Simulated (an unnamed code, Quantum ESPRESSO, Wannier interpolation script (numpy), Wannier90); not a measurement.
# Do two codes agree on the Hall response of Au?, part 2 of 2

Aim: run one cell of Au through two programs and see how far the Hall conductivities agree.

unnamed code, and Quantum ESPRESSO with Wannier90; PBE, plane waves, spinors with spin–orbit coupling; Wannier interpolation.

So far. Step 4 (Interpolation on dense meshes): On the meshes from coarse to fine the spin Hall component z:xy at 300 K reads 365, 365 and 365 (hbar/e) S/cm. The last step changes it by under 1 %, so at the Fermi energy the sum has settled for this model. Step 5 (The state with spin–orbit coupling, Quantum ESPRESSO): The run, held to time reversal, converged; its Fermi energy lies at 20.94 eV on this program's zero.

The database entry behind the starting cell differs from later determinations by our own check (0.1 to 0.3 % short, probably kX units), so it need not match the best structure at ambient conditions.

### Step 9. Sums over the zone

Level of this step: Wannier interpolation of PBE plane-wave DFT on spinors with spin-orbit coupling, PseudoDojo norm-conserving fully relativistic potentials; rigid bands, intrinsic parts (Wannier interpolation script (numpy)).

The same sums are made on Wannier90's model.

A script takes Wannier90's subspace and gauge as they are, with no iterations of its own, and reads the exact spin matrices. Pairs of states closer than 0.02 eV are damped in the spin and orbital sums (the key broadening serves the optics alone). Meshes are rounded to multiples of the Wannier mesh, and the results are averaged over the point group, which imposes its zeros and equalities. The key l_leaves_out drops the listed p shells from the orbital operator. 

Input file berry.in:

```
seed = w
model = wannier90
reduce_mesh = true
fermi_energy = 20.94051
temperature = 300
threads = 4
electrons = 11
meshes = 42 42 42  90 90 90  132 132 132
outer_window = 10.84 58.09
frozen_window = 10.84 23.94
l_leaves_out = 2  # p shells of the metals
broadening = 0.1
```

The run is started by

```console
$ python berry.py berry.in
```

The program printed:

```text
Wannier interpolation of Berry-phase quantities

 bands 38, functions 18, k-points 216 (6 6 6), neighbours 8
 states in the outer window: 32 to 36; frozen: 10 to 12
 subspace: Omega_I = 14.0043 A^2 [...]; least singular value of the projections 1.68e-01; [...]; share on the trial orbitals 0.9959
 total spread 22.8652 A^2
   n      centre (A)                     spread (A^2)
   1    0.0000    0.0000    0.0000     1.6122
   2    0.0000    0.0000    0.0000     1.6122
   3    0.0000    0.0000    0.0000     1.9959
   4    0.0000    0.0000    0.0000     1.9959
   5    0.0000    0.0000    0.0000     1.9959
   6    0.0000    0.0000    0.0000     1.9959
[...]
sums are averaged over 96 operations of the point group (48 with time reversal)
 Fermi level of the model for 11 electrons at 300 K: 21.1108 eV (+170 meV from the typed one)
 model ready after 6 s

 anomalous Hall conductivity at the Fermi level (S/cm)
   mesh            T = 0: yz          zx          xy    |  T: yz          zx          xy       seconds   points summed
   42   42   42          0.0         0.0         0.0  |         0.0         0.0         0.0      19.2     74088
   90   90   90          0.0         0.0         0.0  |         0.0         0.0         0.0       7.0     25920
  132  132  132          0.0         0.0         0.0  |         0.0         0.0         0.0      19.3     70848
 mesh 42 42 42: spin Hall z:xy x:yz y:zx     361.0     361.0     361.0; orbital     390.4     390.4     390.4; Nernst   0.000   0.000   0.000
 mesh 90 90 90: spin Hall z:xy x:yz y:zx     360.8     360.8     360.8; orbital     390.9     390.9     390.9; Nernst   0.000   0.000   0.000
 mesh 132 132 132: spin Hall z:xy x:yz y:zx     360.7     360.7     360.7; orbital     390.7     390.7     390.7; Nernst   0.000   0.000   0.000
 largest part removed by the averaging on the shifted mesh 42 42 42 (noise of model and mesh): ahc 0, shc 0, ohc 1

 at the Fermi level, T = 300 K: states below 11.000, density of states 0.292 /eV a cell
[...]
plasma energies xx yy zz (eV):    8.739    8.739    8.739
[...]
spin Hall conductivity ((hbar/e) S/cm); rows current, columns field
   x         0.0        0.0        0.0
             0.0        0.0      360.7
             0.0     -360.7        0.0
   y         0.0        0.0     -360.7
             0.0        0.0        0.0
           360.7        0.0        0.0
   z         0.0      360.7        0.0
          -360.7        0.0        0.0
             0.0        0.0        0.0
 orbital (atom-centred) Hall conductivity ((hbar/e) S/cm); rows current, columns field
   x         0.0        0.0        0.0
             0.0        0.0      390.7
             0.0     -390.7        0.0
   y         0.0        0.0     -390.7
             0.0        0.0        0.0
           390.7        0.0        0.0
   z         0.0      390.7        0.0
          -390.7        0.0        0.0
             0.0        0.0        0.0
[...]
done after 52 s
```

It took 52 s on 4 threads of Arm Neoverse N1, shared host; peak memory 0.26 GiB; 3.3 min of CPU time.

Counting electrons on the dense mesh moves the Fermi energy by +170 meV from the typed one; the mesh and smearing of the self-consistent run and the miss of the model all enter. All sums of the script use the moved value.

The model follows the run's bands within 1.5 eV of the Fermi energy to 21 meV r.m.s. and 56 meV at worst, inside the 50 and 400 meV that were set as limits.

On the meshes from coarse to fine the spin Hall component z:xy at 300 K reads 361, 361 and 361 (hbar/e) S/cm. The last step changes it by under 1 %, so at the Fermi energy the sum has settled for this model.

### Step 10. Side by side

Potentials: norm-conserving in the unnamed code, norm-conserving in Quantum ESPRESSO (the same PseudoDojo files). Cutoffs 830 and 884.4 eV, self-consistent meshes 9×9×9 and 9×9×9, smearing 0.05 and 0.05 eV.

```csv
quantity,unnamed code,Quantum ESPRESSO
spin Hall conductivity ((hbar/e) S/cm),365,361
"miss along the path near the Fermi energy, r.m.s. (eV)",0.02103,0.0207
```

The runs together, line z:xy. Table of spin Hall conductivity, z:xy by shift of the Fermi energy, zero at the neutral filling; values in (hbar/e) S/cm:

```csv
shift of the Fermi energy (eV),unnamed code,Quantum ESPRESSO
-1.50,1213,1207
-1.25,881,874
-1.00,700,693
-0.75,578,572
-0.50,487,482
-0.25,418,413
0.00,365,361
0.25,323,320
0.50,291,288
0.75,266,263
1.00,246,244
1.25,230,229
1.50,220,219
```

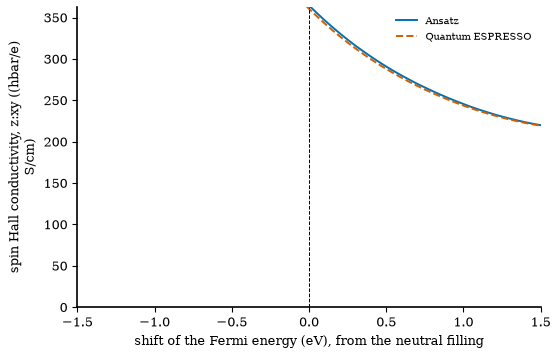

Spin Hall conductivity, z:xy against shift of the Fermi energy.

### Step 11. Size in conductance quanta

The volume an atom is 16.85 Å³, and its cube root, d = 2.56 Å, serves as a length scale. One conductance quantum over that length gives (e²/h)/d = 3.874×10⁻⁵ S / 2.56×10⁻⁸ cm = 1513 S/cm. The computed 361 (ħ/e) × S/cm is 0.24 of that. For a sample with a resistivity of 50 μΩ cm (σ = 2×10⁴ S/cm, a value assumed for the example) the spin Hall angle, θ = (2e/ħ) σ_s/σ, would be 2 × 361/20000 = 3.6 %; authors who leave out the factor 2 quote half of that.

### Step 12. Outcome

| Property | Result |
| --- | --- |
| spin Hall conductivity, the unnamed code | 365 (hbar/e) S/cm |
| spin Hall conductivity, Quantum ESPRESSO | 361 (hbar/e) S/cm |

The spin Hall conductivities, 365 and 361, differ by 1.1 % of the larger. Along the transition series the intrinsic spin Hall conductivity tends to be negative up to about seven s and d electrons an atom and positive beyond, following the sign of L·S. This crystal has 11, and its sign follows the trend. Over the scan the two curves (z:xy) lie furthest apart at a shift of -1.15 eV (797 against 789), which is 0.60 % of the larger curve's peak. Both models are summed by one script on like meshes, so this tests the states and the Wannier functions, not the sum. The spin operators differ too: projected for the unnamed code, exact for Quantum ESPRESSO. postw90, at 0 K, on coarse meshes and at the typed Fermi energy (-170 meV from the one used above), gives a spin Hall component z:xy of 313 on 42×42×42; sums at 0 K on such meshes scatter, so these are rough checks. The orbital Hall values in the logs, 216 and 391, use the same shells but different trial orbitals. Only the intrinsic part is computed; wherever there are carriers, scattering adds side-jump and skew parts of either sign.

[Logs and program files are shortened in this print: banners, set-up blocks, solver, clock and traceback lines can be left out without a mark of their own.]

[Logs are printed without paths, hosts, clocks, repeated set-up lines and the standing remarks that a program may print on its own settings, such as how far it seeks lower states.]

[Hosts, paths, dates, database ids (printed as entryN), source tags and the programs' standing remarks are cut or masked in the printed files.]

[Where a cell is said to come from a database of computed structures, the database is the Materials Project.]

[Lattice constants of own cells that a recipe calls measured were typed without a cited source.]

[This study's Quantum ESPRESSO runs used version 7.5.]
